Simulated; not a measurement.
# How the valence spectrum of ZnS changes with photon energy

ZnS, hexagonal, space group P6₃mc (No. 186); a = 3.823 Å and c = 12.520 Å. Computed with PBEsol (a plane-wave cutoff of 420 eV and 6 × 6 × 2 k-points); the density of states was taken on 12 × 12 × 4 k-points. Each shell's density of states is weighted with its atomic cross section and its angular factor (linearly polarised light, analyser at 30°) and broadened (Gaussian of 0.6 eV, Lorentzian of 0.05 eV growing by 0.03 eV per eV of depth).

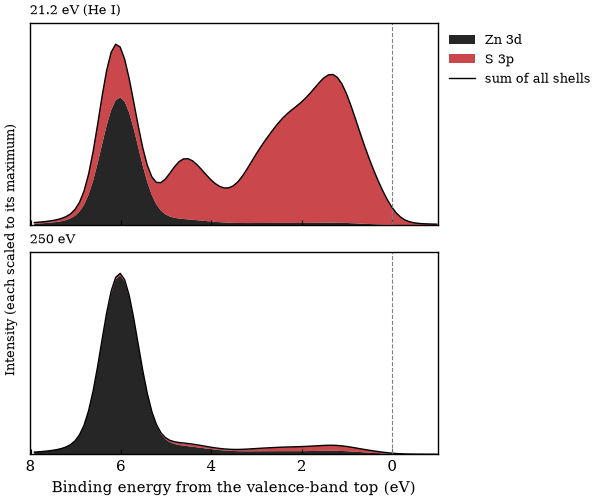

At 21.2 eV the plotted intensity is mainly S 3p (76 %) with Zn 3d (24 %). At 250 eV the plotted intensity is almost purely Zn 3d (92 %). The share of Zn 3d grows the most on going to the higher photon energy. Between 21.2 and 250 eV the cross section per electron falls by a factor of 41 for S 3p and of 1.9 for Zn 3d. Deeper filled states (mostly S 3s, near 12.5 eV) aren't shown.

Measured spectra hold satellites and a background too, and their peaks are shifted by self-energy effects. With PBEsol, a closed shell like Zn 3d comes out too close to the valence-band top. ZnS normally takes another structure (F4̄3m).

Cost of the run (SCF, bands and DOS, PBEsol, ZnS, 8 atoms, k-mesh 6×6×2, cutoff 420 eV, dense mesh 12×12×4): 31 s of wall time on 4 threads of Intel Xeon Platinum 8488C (Sapphire Rapids), shared host.
